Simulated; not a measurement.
**TiH₂: single-point calculation**

- system: TiH₂ (I4/mmm, 3 atoms in the cell)
- method: DFT PBEsol, scalar-relativistic, plane waves, PAW, no spin polarisation

The structure derives from an entry of the Crystallography Open Database. It belongs to a series of runs on one base structure; here: strain -0.080 along x and y, +0.040 along z, atoms carried along. Figures and captions count atoms from 1; the log counts them from 0 in places.

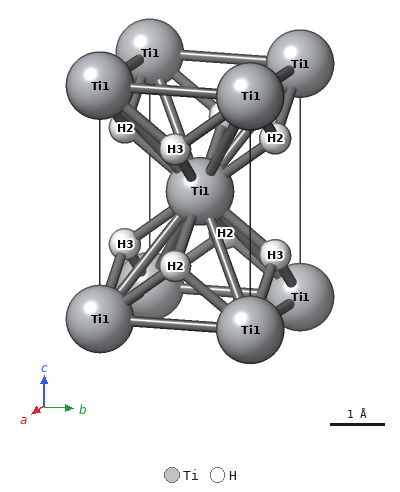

Figure 1. The structure as given in the input (ball-and-stick view of the cell 2 times as large as that of the calculation, set on its symmetry axes, seen slightly off an axis; atoms are numbered from 1 in the order of the input). An atom can appear more than once, as a periodic image.

**Results in brief**

```json
{"quantity": "outcome", "value": "converged"}
{"quantity": "space group (tolerance 0.01 Å)", "value": "I4/mmm (139)"}
{"quantity": "electrons treated", "value": "14"}
{"quantity": "free energy", "value": "−2506.8360 eV"}
{"quantity": "Fermi energy", "value": "13.689 eV"}
{"quantity": "gap on the k-point mesh", "value": "none (metallic)"}
{"quantity": "pressure", "value": "15.95 GPa"}
{"quantity": "largest force (length of the vector)", "value": "under 0.001 eV/Å"}
{"quantity": "hardware", "value": "1 thread of Arm Neoverse V1, 24 GiB of memory available, shared host"}
{"quantity": "wall time", "value": "12 s"}
{"quantity": "peak memory", "value": "0.42 GiB"}
```

**Remarks**

The cell is under a pressure of 15.9 GPa at this level, so it is not at its equilibrium volume.

**The input**
```yaml
crystal:
  lattice:
    - [-1.46878, 1.46878, 2.21884]
    - [1.46878, -1.46878, 2.21884]
    - [1.46878, 1.46878, -2.21884]
  atoms:
    - { symbol: Ti, position: [0.0, 0.0, 0.0] }
    - { symbol: H, position: [0.75, 0.25, 0.5] }
    - { symbol: H, position: [0.25, 0.75, 0.5] }
basis:
  ecutwfc: 420
kpoints:
  mp_grid: { grid: [20, 20, 20] }
hamiltonian:
  xc: pbesol
scf:
  occupations: { method: gaussian, width: 0.15 }
output:
  forces: true
  stress: true
  eigenvalues: true
  write_density: true
  write_potential: true
  elf: true
  volumetric_format: npy
```

Launched with:
```bash
dft run input.yaml --threads 1 --pin off --max-ram 2560MiB --backend cpu --events-out ev --progress --plain --runs-dir out
```

**Log**
```
Engine: dft, aarch64-unknown-linux-gnu
Pseudopotentials: kind: paw
Pseudopotential: Ti, paw, valence charge 12, recommended cutoff 420 eV (normal), Ti.paw
Pseudopotential: H, paw, valence charge 1, recommended cutoff 420 eV (normal), H.paw
Functional definition: PBEsol
  exchange = pbesol_x
  correlation = pbesol_c
Crystal: 3 atoms, lattice volume = 19.147 Å³
Basis set: ecut = 420 eV, 371 PW (Γ), exchange–correlation on 48×48×48 points (8 copies of the dense FFT grid, shifted against one another)
Bands: 11, of which v1, the nominal top of the filled ones, is band 7 counted from 1 (6 counted from 0)
Symmetry: 16 space group operations
Space group: I4/mmm (ITA 139), of the structure as read, at distance tolerance 2.7e-5 Å
k-points: 641 of 8000
Non-local potential: Ti, projectors of the file, l = 0: 3, l = 1: 2, l = 2: 3, l = 3: 1
Non-local potential: H, projectors of the file, l = 0: 2, l = 1: 1
PAW form: soft (Blöchl's): semilocal exchange-correlation on the pseudo side does not see the compensation charge
PAW frozen core: Ti, regenerated for the run's functional, and the local potential with it (the file was generated under x = pbe(κ = 0.804, μ = 0.2195149727645171), c = pbe(β = 0.06672455060314922))
PAW one-centre angular grid: Ti, 590 points (default); XC on 64 Gauss nodes
PAW one-centre angular grid: H, 110 points (default); XC on 64 Gauss nodes
Initial density: superposition of atomic densities (neutral atoms: chi_scale 0, normalization atom), corrected by the library's trained network
Initial wavefunctions: pseudopotential atomic-orbital guess
Functional: x = pbesol(κ = 0.804, μ = 0.12345679012345678), c = pbesol(β = 0.046)
SCF iter   1: F=—  HF=-2506.840968 eV  |F-HF|=—  |Δ(HF+E_count)|=         —  Δρ=1.12e-2  dr2=1.36e-2  ethr=1.77e-3  ⟨swp⟩=4.2  Hψ=36534  notcnv=0
preconditioner: auto → none  [metal: Δε(μ)=0.004 eV  Ē_g=7.687 eV  σ=0.150 eV  W_gap=0.01  n_scr=8 (ndim 8)  ℏωp=20.8 eV  f_vac=0.000  D(μ)=1.11/eV (n_scr^D=14)  sad-step TF]
SCF iter   2: F=—  HF=-2506.837516 eV  |F-HF|=—  |Δ(HF+E_count)|=   3.45e-3  Δρ=6.15e-3  dr2=4.45e-3  ethr=9.74e-5  ⟨swp⟩=1.0  Hψ=12179  notcnv=0
SCF iter   3: F=—  HF=-2506.836162 eV  |F-HF|=—  |Δ(HF+E_count)|=   1.35e-3  Δρ=1.47e-3  dr2=3.74e-4  ethr=3.18e-5  ⟨swp⟩=2.0  Hψ=8170  notcnv=0
SCF iter   4: F=—  HF=-2506.836039 eV  |F-HF|=—  |Δ(HF+E_count)|=   1.23e-4  Δρ=3.71e-4  dr2=1.96e-5  ethr=2.67e-6  ⟨swp⟩=2.2  Hψ=10777  notcnv=0
SCF iter   5: F=—  HF=-2506.836037 eV  |F-HF|=—  |Δ(HF+E_count)|=   1.73e-6  Δρ=7.61e-5  dr2=7.55e-7  ethr=1.40e-7  ⟨swp⟩=2.4  Hψ=10804  notcnv=0
SCF iter   6: F=-2506.836037 eV  HF=-2506.836037 eV  |F-HF|=4.10e-9  |Δ(HF+E_count)|=   2.06e-8  Δρ=9.38e-6  dr2=1.16e-8  ethr=7.14e-10  ⟨swp⟩=8.2  Hψ=45053  notcnv=0
SCF 1 converged in 6 iterations: F = -2506.836037 eV  dr2 = 1.16e-8
  greatest PAW one-centre occupation: 0.999 electrons in one spin orbital (limit 2), on the Ti atom at site 0 (counted from 0), in its partial waves of l = 0
SCF converged after 6 iterations
Free energy (F): -2506.836037 eV
Harris-Foulkes:  -2506.836037 eV  (|F-HF|=4.10e-9)
Internal energy: -2506.823273 eV  (E = F + TS)
E sigma→0 (E₀):  -2506.829655 eV
Entropy (-TS):   -0.012764 eV (-4.255 meV/atom)
Fermi energy:    13.689337 eV
--- Per-component energies (eV) ---
  E_band       = -148.449649
  E_kinetic    = 306.975406
  E_local      = -814.103647  (includes V_loc(G=0)·N_el)
  E_nonlocal   = 11.674421
  E_hartree    = 334.282192
  E_xc         = -117.873566
  E_vxc        = -149.239596  (∫ρ·V_xc dr)
  E_paw        = -1023.895142  (= ΣΔE_a)
  E_vpaw       = -172.314713  (= ΣTr[D̂ρ^β])
  E_aug_tail   = -0.002465  (compensation charges beyond the density's cutoff)
  E_ewald      = -1204.019856
  E_core_change = 0.139384  (= ΣΔE_core)
  E_smearing   = -0.012764  (= −TS)
  E_closure    = -0.000000  (closes the sum)
  Σ components = -2506.836037   (vs F -2506.836037, Δ=0.00e0)
--- Forces (eV/Å), atoms counted from 1 ---
  atom   1  Ti     0.00000000     0.00000000     0.00000000
  atom   2  H     -0.00000000     0.00000000     0.00000000
  atom   3  H      0.00000000     0.00000000     0.00000000
  max |Σ_I F_I| component: 3.25e-19 eV/Å
--- Stress (GPa, compression-positive) ---
       15.690644       0.000000       0.000000
        0.000000      15.690644       0.000000
       -0.000000       0.000000      16.465064
  P = ⅓ Tr σ = 15.9488 GPa (159.488 kbar)
--- Band table (eV; the first three rows and the last of 641) ---
  k-point 0: bands = ["-43.0690", "-19.2063", "-19.1509", "-19.1509", "2.5681", "13.1330", "13.5230", "13.5230", "14.6014", "15.1297", "15.7900"]
  k-point 1: bands = ["-43.0655", "-19.2108", "-19.1676", "-19.1575", "2.6668", "12.7151", "13.1865", "13.5585", "15.1438", "15.4696", "15.7276"]
  k-point 2: bands = ["-43.0553", "-19.2235", "-19.2155", "-19.1766", "2.9583", "11.6164", "13.3468", "13.6663", "15.1383", "15.5805", "16.7398"]
  k-point 640: bands = ["-42.9506", "-19.8099", "-19.3166", "-19.3166", "7.6293", "7.9454", "10.1876", "16.5550", "16.5550", "16.6185", "21.3401"]
```

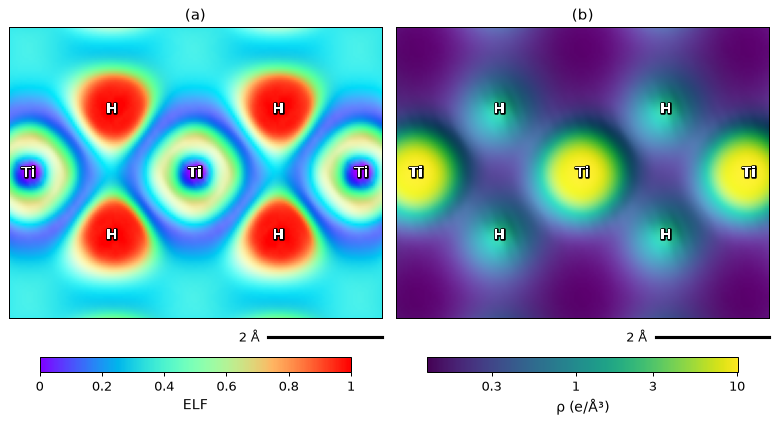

Figure 2. (a) ELF; (b) valence electron density on the (100) plane of the conventional cell. Atoms in the plane: Ti and H. Ti–H (1.84 Å): ρ at the midpoint is about 0.57 e/Å³, with its minimum of 0.42 e/Å³ about 1.1 Å from Ti; the ELF climbs to about 1 towards the hydrogen, as it does in any bond to H. Ti–Ti (2.94 Å): ρ at the midpoint is about 0.24 e/Å³; the ELF is about 0.25 at the midpoint; no shared electron pair. Away from the nuclei the density in this plane falls to 0.12 e/Å³ at its lowest. The strong features right at Ti lie inside the PAW spheres (semicore, d or f shells) and say nothing about bonding. In a PAW calculation such maps are meaningful between the atoms, not at the nuclei.

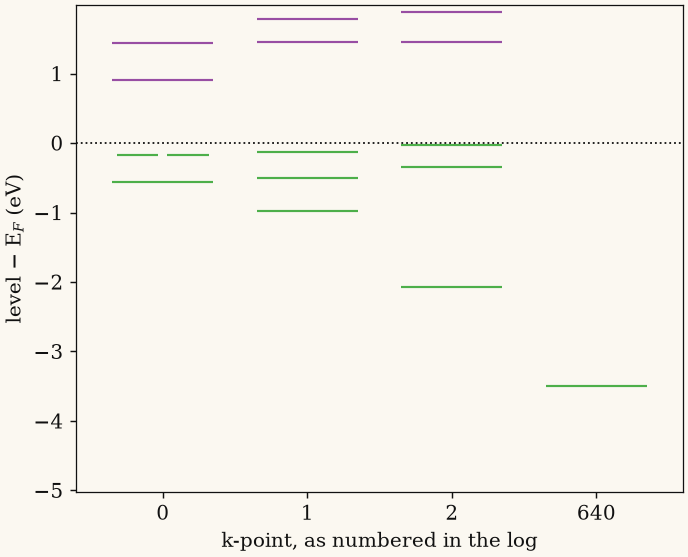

Figure 3. Kohn–Sham levels near the Fermi level (dotted) at the few k-points that the log prints; levels within 0.02 eV of each other stand side by side. The system is metallic on the full mesh.
